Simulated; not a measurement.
# LaC2 (I4/mmm): phonon-mediated transition temperature

Aim: the phonon-mediated transition temperature of LaC2 (I4/mmm) at ambient pressure, over a range of μ*. The cell shown first is a relaxed one, from steps not shown here.

Calculated with an electronic-structure code; DFT LDA, scalar-relativistic, plane waves, PAW, in the first sound run; inputs show where later runs differ.

**Measured values to reproduce.**

“Superconductivity in La3Pt4” (2012, arxiv:1210.4624) quotes from earlier work for LaC2 (bulk crystal): superconducting transition temperature (literature Tc) 1.6 K.

Most raw output is cut from this account.

## Step 1: The cell after earlier relaxation steps

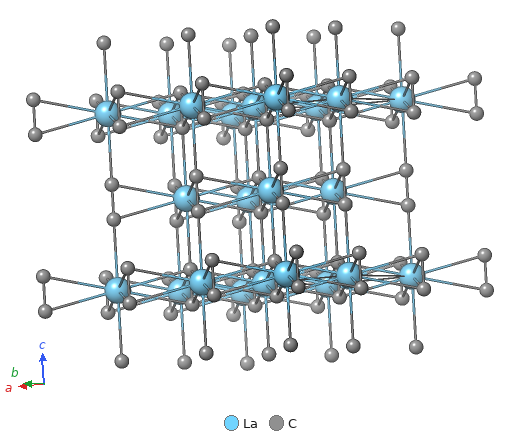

Start, viewed from a free direction; lanthanum blue, carbon grey. 2×2×1 cells are drawn. This picture shows the conventional cell, with its axes. Some periodic images of atoms are drawn too.

## Step 2: Resistivity: LDA at its own relaxed cell

The run that gives the couplings also evaluates McMillan's and Allen and Dynes's formulas and, where asked, the Eliashberg equations, over a range of μ*.

Contents of input.yaml:

```yaml
crystal:
  lattice:
    - [-1.9300136535, 1.9300136535, 3.247352677]
    - [1.9300136535, -1.9300136535, 3.247352677]
    - [1.9300136535, 1.9300136535, -3.247352677]
  atoms:
    - { symbol: La, position: [0.0, 0.0, 0.0] }
    - { symbol: C, position: [0.4011082156, 0.4011082156, 0.0] }
    - { symbol: C, position: [0.5988917844, 0.5988917844, 0.0] }
kpoints:
  mp_grid: { grid: [9, 9, 9] }
hamiltonian:
  xc: lda
scf:
  occupations: { method: methfessel_paxton, width: 0.2 }
output:
  eigenvalues: true
phonons:
  method: dfpt
  qmesh: [3, 3, 3]
  temperatures: { t_max: 1000, t_step: 50 }
  qpath:
    path:
      - [[0.0, 0.0, 0.0], [0.0, 0.0, 0.5], [0.25, 0.25, 0.25], [0.0, 0.5, 0.0], [0.0, 0.0, 0.0], [0.5, 0.5, -0.5], [0.33830837, 0.66169163, -0.33830837]]
      - [[-0.33830837, 0.33830837, 0.33830837], [0.0, 0.0, 0.0]]
      - [[0.0, 0.0, 0.5], [-0.17661674, 0.17661674, 0.5]]
      - [[0.5, 0.5, -0.17661674], [0.5, 0.5, -0.5]]
    npoints: 10
  electrical_resistivity:
    mesh: [12, 12, 12]
    temperatures: [20.0, 50.0, 80.0, 100.0, 150.0, 200.0, 273.0, 300.0, 400.0, 500.0, 600.0, 800.0]
  superconductivity: { mesh: [12, 12, 12], eliashberg_equations: false }
```

On the command line:

```sh
> dft run input.yaml --threads 8 --pin off --max-ram 16384MiB --backend cpu --events-out ev --progress --plain --runs-dir out
```

Wall time 6.3 min (8 threads of Arm Neoverse V1, shared host); peak memory 4.6 GiB; 49 min of CPU time.

This step gave:

```yaml
volume_per_atom: 16.13 Å³
metallic_on_mesh: yes
gap_on_the_k_mesh: 0 eV
zero_point_energy: 0.2216 eV/cell
share_of_imaginary_modes_in_the_plain_interpolation_between_solved_wavevectors: 0
highest_frequency_solved_or_plainly_interpolated: 1686 cm⁻¹
debye_temperature_second_moment: 1114 K
resistivity_at_300_k: 16.16 μΩ cm, mean of the axes
coupling_constant_lambda: 0.4838
density_of_states_at_the_fermi_level: 0.5184 states/eV a spin and cell
log_mean_phonon_energy_omega_log: 21.41 meV
transport_coupling_constant_lambda_tr: 0.5109, 0.5109, 0.4569 (xx, yy, zz)
drude_plasma_energy: 5.327, 5.327, 6.296 eV (xx, yy, zz)
resistivity_times_mean_free_path: 14.23, 14.23, 9.973 × 10⁻¹⁶ Ω m² (xx, yy, zz)
second_moment_phonon_energy_omega: 42.72 meV
```

Transition temperatures:

```
  μ*  McMillan Tc (K)  Allen–Dynes Tc (K)
0.08             3.56                3.66
 0.1             2.64                2.71
0.12             1.87                1.91
0.13             1.54                1.57
0.14             1.25                1.27
0.16             0.77               0.784
 0.2             0.21               0.213
```

## Step 3: Electron–phonon run: PseudoDojo files

Another set of potentials is tried, at its own relaxed cell, which can differ from that of the runs before.

This step: DFT PBEsol, scalar-relativistic, plane waves, PseudoDojo norm-conserving pseudopotentials.

Contents of input.yaml:

```yaml
crystal:
  lattice:
    - [-1.9459359485, 1.9459359485, 3.264424283]
    - [1.9459359485, -1.9459359485, 3.264424283]
    - [1.9459359485, 1.9459359485, -3.264424283]
  atoms:
    - { symbol: La, position: [0.0, 0.0, 0.0] }
    - { symbol: C, position: [0.4007377833, 0.4007377833, 0.0] }
    - { symbol: C, position: [0.5992622167, 0.5992622167, 0.0] }
kpoints:
  mp_grid: { grid: [9, 9, 9] }
hamiltonian:
  xc: pbesol
  pseudopotentials: { kind: nc, accuracy: standard }
scf:
  occupations: { method: methfessel_paxton, width: 0.2 }
output:
  eigenvalues: true
phonons:
  method: dfpt
  qmesh: [3, 3, 3]
  temperatures: { t_max: 1000, t_step: 50 }
  qpath:
    path:
      - [[0.0, 0.0, 0.0], [0.0, 0.0, 0.5], [0.25, 0.25, 0.25], [0.0, 0.5, 0.0], [0.0, 0.0, 0.0], [0.5, 0.5, -0.5], [0.33883496, 0.66116504, -0.33883496]]
      - [[-0.33883496, 0.33883496, 0.33883496], [0.0, 0.0, 0.0]]
      - [[0.0, 0.0, 0.5], [-0.17766991, 0.17766991, 0.5]]
      - [[0.5, 0.5, -0.17766991], [0.5, 0.5, -0.5]]
    npoints: 10
  electrical_resistivity:
    mesh: [12, 12, 12]
    temperatures: [20.0, 50.0, 80.0, 100.0, 150.0, 200.0, 273.0, 300.0, 400.0, 500.0, 600.0, 800.0]
  superconductivity: { mesh: [12, 12, 12], eliashberg_equations: false }
```

Wall time 14 min (8 threads); peak memory 5.7 GiB; 1.9 h of CPU time.

This step gave:

```
volume per atom                                   : 16.48 Å³
zero point energy                                 : 0.2172 eV/cell
highest frequency, solved or plainly interpolated : 1650 cm⁻¹
Debye temperature (second moment)                 : 1091 K
resistivity at 300 K                              : 17.23 μΩ cm, mean of the axes
coupling constant λ                               : 0.4889
density of states at the Fermi level              : 0.5169 states/eV a spin and cell
log mean phonon energy ħω_log                     : 20.91 meV
transport coupling constant λ_tr                  : 0.522, 0.522, 0.465 (xx, yy, zz)
Drude plasma energy                               : 5.232, 5.232, 6.276 eV (xx, yy, zz)
resistivity times mean free path                  : 14.68, 14.68, 10.05 × 10⁻¹⁶ Ω m² (xx, yy, zz)
second-moment phonon energy ħω₂                   : 41.84 meV
```

Transition temperatures:

```
  μ*  McMillan Tc (K)  Allen–Dynes Tc (K)
0.08             3.61                3.71
 0.1              2.7                2.76
0.12             1.92                1.97
0.13             1.59                1.62
0.14             1.29                1.32
0.16            0.809               0.824
 0.2            0.229               0.233
```

## Step 4: Resistivity: finite displacements

Finite displacements in a supercell are the other road to force constants and couplings; here with the base functional.

This step: DFT PBEsol, scalar-relativistic, plane waves, PAW.

Contents of input.yaml:

```yaml
crystal:
  lattice:
    - [-1.9458893432, 1.9458893432, 3.264882709]
    - [1.9458893432, -1.9458893432, 3.264882709]
    - [1.9458893432, 1.9458893432, -3.264882709]
  atoms:
    - { symbol: La, position: [0.0, 0.0, 0.0] }
    - { symbol: C, position: [0.4009399493, 0.4009399493, 0.0] }
    - { symbol: C, position: [0.5990600507, 0.5990600507, 0.0] }
kpoints:
  mp_grid: { grid: [9, 9, 9] }
hamiltonian:
  xc: pbesol
scf:
  occupations: { method: methfessel_paxton, width: 0.2 }
output:
  eigenvalues: true
phonons:
  method: fd
  supercell: [3, 3, 3]
  temperatures: { t_max: 1000, t_step: 50 }
  qpath:
    path:
      - [[0.0, 0.0, 0.0], [0.0, 0.0, 0.5], [0.25, 0.25, 0.25], [0.0, 0.5, 0.0], [0.0, 0.0, 0.0], [0.5, 0.5, -0.5], [0.33880576, 0.66119424, -0.33880576]]
      - [[-0.33880576, 0.33880576, 0.33880576], [0.0, 0.0, 0.0]]
      - [[0.0, 0.0, 0.5], [-0.17761151, 0.17761151, 0.5]]
      - [[0.5, 0.5, -0.17761151], [0.5, 0.5, -0.5]]
    npoints: 10
  electrical_resistivity:
    mesh: [12, 12, 12]
    temperatures: [20.0, 50.0, 80.0, 100.0, 150.0, 200.0, 273.0, 300.0, 400.0, 500.0, 600.0, 800.0]
  superconductivity: { mesh: [12, 12, 12], eliashberg_equations: false }
```

It took 14 min on 8 threads; peak memory 12 GiB; 1.8 h of CPU time.

This step gave:

```yaml
zero_point_energy: 0.2174 eV/cell
highest_frequency_solved_or_plainly_interpolated: 1654 cm⁻¹
debye_temperature_second_moment: 1093 K
coupling_constant_lambda: 0.4903
density_of_states_at_the_fermi_level: 0.5197 states/eV a spin and cell
log_mean_phonon_energy_omega_log: 20.88 meV
transport_coupling_constant_lambda_tr: 0.5231, 0.5231, 0.4666 (xx, yy, zz)
drude_plasma_energy: 5.24, 5.24, 6.269 eV (xx, yy, zz)
resistivity_times_mean_free_path: 14.62, 14.62, 10.05 × 10⁻¹⁶ Ω m² (xx, yy, zz)
second_moment_phonon_energy_omega: 41.80 meV
```

Transition temperatures:

```
  μ*  McMillan Tc (K)  Allen–Dynes Tc (K)
0.08             3.64                3.74
 0.1             2.72                2.79
0.12             1.95                1.99
0.13             1.61                1.65
0.14             1.31                1.34
0.16            0.824               0.839
 0.2            0.236                0.24
```

The Eliashberg function α²F has structure finer than the step of the table below, so its rows give means over 10 meV, whole bins alone (the curve runs from 0.801 to 204 meV). Peaks (meV: height): α²F 13.6: 0.310, 36.1: 0.356, 42.5: 0.592, 196.3: 0.365; α²F tr 13.6: 0.396, 36.1: 0.330, 42.5: 0.610, 196.3: 0.509.

Table of Eliashberg function α²F by phonon energy; means over each step:

```
phonon energy (meV)      α²F   α²F tr
                 10    0.127    0.142
                 20   0.0204   0.0236
                 30   0.0446   0.0409
                 40    0.349    0.356
                 50   0.0449   0.0445
                 60        0        0
                 70        0        0
                 80        0        0
                 90        0        0
                100        0        0
                110        0        0
                120        0        0
                130        0        0
                140        0        0
                150        0        0
                160        0        0
                170        0        0
                180        0        0
                190  0.00557  0.00767
```

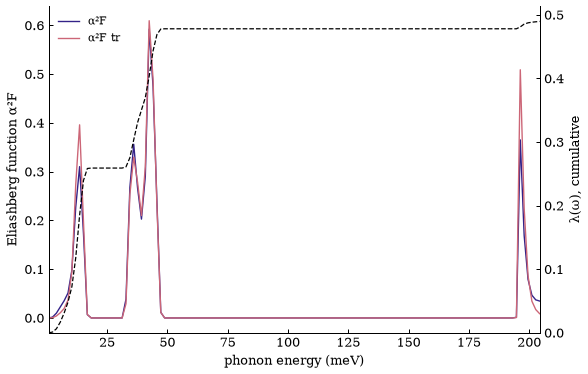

Eliashberg function α²F, plotted against phonon energy. The dashed line is the running λ.

The Eliashberg function α²F has structure finer than the step of the table below, so its rows give means over 10 meV, whole bins alone (the curve runs from 0.801 to 204 meV). Peaks (meV: height): α²F 13.6: 0.310, 36.1: 0.356, 42.5: 0.592, 196.3: 0.365; La 13.6: 0.302; C 36.1: 0.342, 42.5: 0.584, 196.3: 0.365.

The Eliashberg function α²F by phonon energy; means over each step:

```
phonon energy (meV)      α²F       La        C
                 10    0.127    0.121  0.00607
                 20   0.0204   0.0200   3.6e-4
                 30   0.0446  0.00336   0.0413
                 40    0.349  0.00703    0.342
                 50   0.0449   4.1e-4   0.0445
                 60        0        0        0
                 70        0        0        0
                 80        0        0        0
                 90        0        0        0
                100        0        0        0
                110        0        0        0
                120        0        0        0
                130        0        0        0
                140        0        0        0
                150        0        0        0
                160        0        0        0
                170        0        0        0
                180        0        0        0
                190  0.00557   1.5e-6  0.00557
```

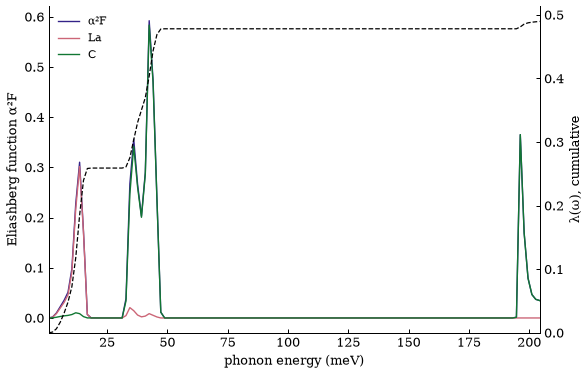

Eliashberg function α²F, plotted against phonon energy. The dashed line is the running λ.

## Step 5: Results

```yaml
meshes: supercell 3×3×3, k 9×9×9, scattering 12×12×12
coupling_constant_lambda: 0.490
log_mean_phonon_energy_omega_log: 20.9 meV
allen_dynes_tc_at_mu_star_0p1: 2.79 K
allen_dynes_tc_at_mu_star_0p13: 1.65 K
```

In words: In the last run (PBEsol, finite displacements, supercell 3×3×3, k 9×9×9, scattering 12×12×12), with λ = 0.49 and ħω_log = 20.9 meV, Tc at μ* = 0.13 is 1.6 K by McMillan's formula and 1.6 K by Allen and Dynes's. Allen and Dynes's formula meets the measured 1.6 K at μ* near 0.13. Raising μ* from 0.10 to 0.16 lowers the Allen–Dynes value from 2.8 to 0.84 K. By the run's own test λ is not converged in the fine mesh: it moves by 19 % between the two finest. The run's transport test calls it not converged in the mesh; ρ(300 K) moves by 37 % in the component that moves most. λ of these runs moves by 18 to 19 % between their two finest meshes, and Tc by more, so small gaps between the runs or to the measured value rank nothing. In 3 of the runs shown, the last among them, the self-energy step met imaginary modes and the program fell back to plain Fourier phonons, a sign of a lattice near an instability that the q mesh may not hold. These meshes are coarse. Over the runs, λ takes the values 0.484, 0.489 and 0.490, in the order shown. μ* is a typed number, phonons are harmonic, and spin fluctuations are left out; at μ* = 0.13 McMillan's formula turns 1 % in λ into about 5.2 % in Tc.

Comparison with the measured values:

| quantity | measured | Allen–Dynes, LDA, q 3×3×3, fine 12×12×12 | Allen–Dynes, PBEsol, q 3×3×3, fine 12×12×12, PseudoDojo files | Allen–Dynes, PBEsol, q 3×3×3, fine 12×12×12, displacements |
| --- | --- | --- | --- | --- |
| superconducting transition temperature (μ* = 0.13) (kelvin) | 1.6 | 1.57 (-1.9 %) | 1.62 (+1.2 %) | 1.65 (+3.1 %) |

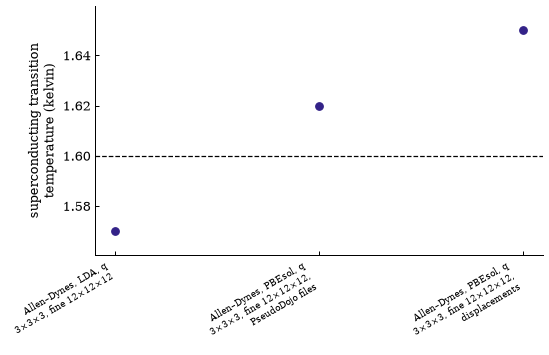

The superconducting transition temperature by level; the dashed line is the measured value.

Measured values from arxiv:1210.4624 (2012).

**Verdict.** For the superconducting transition temperature, of the levels listed nearest comes Allen–Dynes, PBEsol, q 3×3×3, fine 12×12×12, PseudoDojo files (+1.2 %, good agreement) and farthest Allen–Dynes, PBEsol, q 3×3×3, fine 12×12×12, displacements (+3.1 %, good agreement). Limits of convergence are named above.

[Logs are printed without paths, hosts, clocks, repeated set-up lines and the standing remarks that a program may print on its own settings, such as how far it seeks lower states.]

[Hosts, paths, dates, database ids (printed as entryN), source tags and the programs' standing remarks are cut or masked in the printed files.]
